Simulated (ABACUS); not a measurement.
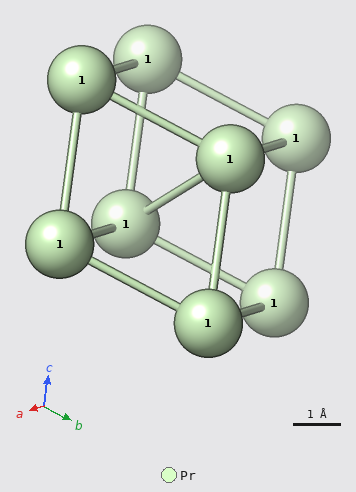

Fig. 1: The structure as given in the input (ball-and-stick view of the cell of the calculation, seen slightly off an axis; atoms are numbered from 1 in the order of the input).

# Pr: band-structure run (part 1 of 2)

System: Pr (1 atom in the cell).
Method: Kohn-Sham DFT of a periodic cell, PBE, PseudoDojo NC SR 0.4.1 PBE standard, lanthanides 3+ (f in core), no spin polarisation (ABACUS 3.10.1).

The structure derives from a Materials Project entry.

## Log
```
ABACUS v3.10.1

               Atomic-orbital Based Ab-initio Computation at UStc

 ------------------------------------------------------------------------------------

 READING GENERAL INFORMATION
                           global_out_dir = OUT.Pr/
                           global_in_card = INPUT
                               pseudo_dir = ./
                              orbital_dir = ./
                                    DSIZE = 4
                                    GSIZE = 1

 READING UNITCELL INFORMATION
                                    ntype = 1
                  lattice constant (Bohr) = 1.88973
              lattice constant (Angstrom) = 1

 READING ATOM TYPE 1
                               atom label = Pr
                      L=0, number of zeta = 4
                      L=1, number of zeta = 3
                      L=2, number of zeta = 3
                      L=3, number of zeta = 1
             number of atom for this type = 1

                        TOTAL ATOM NUMBER = 1
DIRECT COORDINATES
    atom                   x                   y                   z     mag                  vx                  vy                  vz
taud_Pr1            0.0000000000        0.0000000000        0.0000000000  0.0000        0.0000000000        0.0000000000        0.0000000000

                          Volume (Bohr^3) = 249.048
                             Volume (A^3) = 36.9051

 Lattice vectors: (Cartesian coordinate: in unit of a_0)
             +3.63276                  +0                  +0
             -1.21092            +3.42499                  +0
             -1.21092             -1.7125            +2.96613
 Reciprocal vectors: (Cartesian coordinate: in unit of 2 pi/a_0)
            +0.275273          +0.0973238            +0.16857
                   -0           +0.291971            +0.16857
                   +0                  -0           +0.337139
 The esolver type has been set to : ksdft_lcao

                PAO radial cut off (Bohr) = 10

 Read in pseudopotential file is Pr.upf
                     pseudopotential type = NC
          exchange-correlation functional = PBE
                 nonlocal core correction = 1
                        valence electrons = 11
                                     lmax = 3
                           number of zeta = 4
                     number of projectors = 7
                           L of projector = 0
                           L of projector = 0
                           L of projector = 1
                           L of projector = 1
                           L of projector = 2
                           L of projector = 2
                           L of projector = 3
     initial pseudo atomic orbital number = 10

 SETUP THE ELECTRONS NUMBER
            electron number of element Pr = 11
      total electron number of element Pr = 11
            AUTOSET number of electrons:  = 11
                           occupied bands = 6
                                   NLOCAL = 35
                                   NBANDS = 16
                                   NBANDS = 16
                                   NLOCAL = 35

%%%%%%%%%%%%%%%%%%%%%%%%%%%%%%%%%%%%%%%%%%%%%%%%%%%%%%%%%%%%%%%%%%%%%%%%%%%%%%%%%%%%%%%%%%%%%%%%%%%%%%%%%%
 Warning: the number of valence electrons in pseudopotential > 5 for Pr: [Xe] 4f3 6s2
 Pseudopotentials with additional electrons can yield (more) accurate outcomes, but may be less efficient.
 If you're confident that your chosen pseudopotential is appropriate, you can safely ignore this warning.
%%%%%%%%%%%%%%%%%%%%%%%%%%%%%%%%%%%%%%%%%%%%%%%%%%%%%%%%%%%%%%%%%%%%%%%%%%%%%%%%%%%%%%%%%%%%%%%%%%%%%%%%%%

 SETUP THE PLANE WAVE BASIS
 energy cutoff for charge/potential (unit:Ry) = 400
            fft grid for charge/potential = [ 45, 45, 45 ]
                        fft grid division = [ 3, 3, 3 ]
        big fft grid for charge/potential = [ 15, 15, 15 ]
                                     nbxx = 900
                                     nrxx = 24300

 SETUP PLANE WAVES FOR CHARGE/POTENTIAL
                    number of plane waves = 33573
                         number of sticks = 1403

 PARALLEL PW FOR CHARGE/POTENTIAL
     PROC   COLUMNS(POT)             PW
        1            350           8391
        2            351           8394
        3            351           8394
        4            351           8394
 --------------- sum -------------------
        4           1403          33573
                            number of |g| = 385
                                  max |g| = 36.0312
                                  min |g| = 0

----------- Double Check Mixing Parameters Begin ------------
mixing_type: broyden
mixing_beta: 0.7
mixing_gg0: 1
mixing_gg0_min: 0.1
mixing_ndim: 8
----------- Double Check Mixing Parameters End ------------

 LATTICE VECTORS: (CARTESIAN COORDINATE: IN UNIT OF A0)
             +3.63276                  +0                  +0
             -1.21092            +3.42499                  +0
             -1.21092             -1.7125            +2.96613
                       right hand lattice = 1
                                   NORM_A = 3.63276
                                   NORM_B = 3.63276
                                   NORM_C = 3.63276
                           ALPHA (DEGREE) = 109.471
                           BETA  (DEGREE) = 109.471
                           GAMMA (DEGREE) = 109.471

 The lattice vectors have been changed (STRU_SIMPLE.cif)

(for optimal symmetric configuration:)
                             BRAVAIS TYPE = 2
                     BRAVAIS LATTICE NAME = 02. Cubic I (body-centered)
                                    ibrav = 2
                                    IBRAV = 2
                                  BRAVAIS = BODY CENTERED CUBIC
                       LATTICE CONSTANT A = 4.19474
Original cell was already a primitive cell.
                        ROTATION MATRICES = 48
              PURE POINT GROUP OPERATIONS = 48
                   SPACE GROUP OPERATIONS = 48
                              POINT GROUP = O_h
               POINT GROUP IN SPACE GROUP = O_h

 SETUP K-POINTS
                                    nspin = 1
                   Input type of k points = Monkhorst-Pack(Gamma)
                                   nkstot = 512
                       right hand lattice = 1
(for reciprocal lattice: )
                             BRAVAIS TYPE = 3
                     BRAVAIS LATTICE NAME = 03. Cubic F (face-centered)
                                    ibrav = 3
                       right hand lattice = 1
(for k-lattice: )
                             BRAVAIS TYPE = 3
                     BRAVAIS LATTICE NAME = 03. Cubic F (face-centered)
                                    ibrav = 3
                       right hand lattice = 1
                        ROTATION MATRICES = 48
                               nkstot_ibz = 29
K-POINTS REDUCTION ACCORDING TO SYMMETRY
     IBZ    DIRECT_X    DIRECT_Y    DIRECT_Z  WEIGHT  ibz2bz
       1  0.00000000  0.00000000  0.00000000  0.0020       0
       2 -0.12500000  0.12500000  0.00000000  0.0234       1
       3 -0.25000000  0.25000000  0.00000000  0.0234       2
       4 -0.37500000  0.37500000  0.00000000  0.0234       3
       5  0.50000000  0.50000000  0.00000000  0.0117       4
       6 -0.25000000  0.12500000  0.12500000  0.0469       9
       7 -0.12500000  0.37500000 -0.25000000  0.0938      10
       8  0.50000000  0.37500000  0.12500000  0.0938      11
       9  0.50000000  0.25000000  0.25000000  0.0469      18
      10  0.37500000  0.37500000  0.25000000  0.0469      19
      11 -0.12500000  0.37500000 -0.12500000  0.0156      73
      12  0.50000000  0.25000000  0.12500000  0.0469      74
      13  0.37500000  0.37500000  0.12500000  0.0234      75
      14 -0.12500000  0.12500000  0.12500000  0.0117      79
      15  0.37500000  0.25000000  0.25000000  0.0469      82
      16 -0.25000000  0.12500000  0.25000000  0.0469      86
      17 -0.37500000  0.37500000  0.12500000  0.0469      93
      18 -0.37500000  0.25000000  0.25000000  0.0469      94
      19  0.50000000  0.50000000  0.12500000  0.0234     100
      20  0.50000000  0.37500000  0.25000000  0.0938     101
      21  0.37500000  0.37500000  0.37500000  0.0156     109
      22  0.25000000  0.25000000  0.25000000  0.0039     146
      23  0.25000000  0.25000000 -0.25000000  0.0117     150
      24 -0.37500000  0.37500000  0.25000000  0.0469     157
      25  0.50000000  0.50000000  0.25000000  0.0234     164
      26  0.50000000  0.37500000  0.37500000  0.0469     165
      27 -0.37500000  0.37500000  0.37500000  0.0117     221
      28  0.50000000  0.50000000  0.37500000  0.0234     228
      29  0.50000000  0.50000000  0.50000000  0.0020     292

                               nkstot now = 29
[... K-POINTS DIRECT COORDINATES: 29 rows ...]

           k-point number in this process = 29
       minimum distributed K point number = 29
[... stars of the k points ...]

[... K-POINTS CARTESIAN COORDINATES: 29 rows ...]

[... K-POINTS DIRECT COORDINATES: 29 rows ...]

 SETUP PLANE WAVES FOR WAVE FUNCTIONS
     energy cutoff for wavefunc (unit:Ry) = 100
              fft grid for wave functions = [ 45, 45, 45 ]
                    number of plane waves = 6099
                         number of sticks = 459

 PARALLEL PW FOR WAVE FUNCTIONS
     PROC   COLUMNS(POT)             PW
        1            114           1525
        2            115           1525
        3            115           1524
        4            115           1525
 --------------- sum -------------------
        4            459           6099

 SET NONLOCAL PSEUDOPOTENTIAL PROJECTORS
 max number of nonlocal projetors among all species is 7

 -------------------------------------------
 SELF-CONSISTENT
 -------------------------------------------

 SETUP SEARCHING RADIUS FOR PROGRAM TO SEARCH ADJACENT ATOMS
                  longest orb rcut (Bohr) = 8
   longest nonlocal projector rcut (Bohr) = 2.54
                     search radius (Bohr) = 21.1
              searching radius is (Bohr)) = 21.1
         searching radius unit is (Bohr)) = 1.89
                         PeriodicBoundary = 1
                        Radius(unit:lat0) = 11.2
                                   glayer = [ 5, 5, 5 ]
                             glayer_minus = [ 4, 4, 4 ]

Find the coordinate range of the input atom(unit:lat0).
                                  min_tau = [ -24.2, -20.5, -11.9 ]
                                  max_tau = [ 24.2, 20.5, 11.9 ]
                                BoxNumber = [ 9, 9, 9 ]

 SETUP EXTENDED REAL SPACE GRID FOR GRID INTEGRATION
                          real space grid = [ 45, 45, 45 ]
                 big cell numbers in grid = [ 15, 15, 15 ]
             meshcell numbers in big cell = [ 3, 3, 3 ]
                        extended fft grid = [ 22, 22, 22 ]
                dimension of extened grid = [ 60, 60, 60 ]
                            UnitCellTotal = 125
              Atom number in sub-FFT-grid = 1
    Local orbitals number in sub-FFT-grid = 35
                                ParaV.nnr = 21060
                                 init_chg = atomic

 LCAO ALGORITHM --------------- ION=   1  ELEC=   1--------------------------------

 Density error is 0.0189761716149
----------------------------------------------------------
     Energy           Rydberg                 eV
----------------------------------------------------------
 E_KohnSham     -73.6809326358       -1002.4805178008
 E_Harris       -73.8671461654       -1005.0140828481
 E_Fermi        0.7731055869         10.5186411373
----------------------------------------------------------

 LCAO ALGORITHM --------------- ION=   1  ELEC=   2--------------------------------

 Density error is 0.00537549299366
----------------------------------------------------------
     Energy           Rydberg                 eV
----------------------------------------------------------
 E_KohnSham     -73.6812941082       -1002.4854358854
 E_Harris       -73.6971152393       -1002.7006934165
 E_Fermi        0.7699407279         10.4755810214
----------------------------------------------------------

 LCAO ALGORITHM --------------- ION=   1  ELEC=   3--------------------------------

 Density error is 0.00145473805531
----------------------------------------------------------
     Energy           Rydberg                 eV
----------------------------------------------------------
 E_KohnSham     -73.6813015738       -1002.4855374603
 E_Harris       -73.6799592971       -1002.4672748485
 E_Fermi        0.7697878473         10.4735009747
----------------------------------------------------------

 LCAO ALGORITHM --------------- ION=   1  ELEC=   4--------------------------------

 Density error is 0.000143236781344
----------------------------------------------------------
     Energy           Rydberg                 eV
----------------------------------------------------------
 E_KohnSham     -73.6813017202       -1002.4855394515
 E_Harris       -73.6816846647       -1002.4907496797
 E_Fermi        0.7698892879         10.4748811451
----------------------------------------------------------

 LCAO ALGORITHM --------------- ION=   1  ELEC=   5--------------------------------

 Density error is 3.21059491785e-06
----------------------------------------------------------
     Energy           Rydberg                 eV
----------------------------------------------------------
 E_KohnSham     -73.6813017217       -1002.4855394725
 E_Harris       -73.6812923610       -1002.4854121131
 E_Fermi        0.7698789126         10.4747399808
----------------------------------------------------------

 LCAO ALGORITHM --------------- ION=   1  ELEC=   6--------------------------------

 Density error is 1.27253114997e-06
----------------------------------------------------------
     Energy           Rydberg                 eV
----------------------------------------------------------
 E_KohnSham     -73.6813017217       -1002.4855394728
 E_Harris       -73.6813043166       -1002.4855747775
 E_Fermi        0.7698793174         10.4747454887
----------------------------------------------------------

 LCAO ALGORITHM --------------- ION=   1  ELEC=   7--------------------------------

 Density error is 9.51715592277e-08
```

Run time: the PBE band structure behind this took 3.8 s (wall time) on 4 MPI ranks of Intel Xeon 6975P-C (Granite Rapids). The host was shared, so the time is rough.
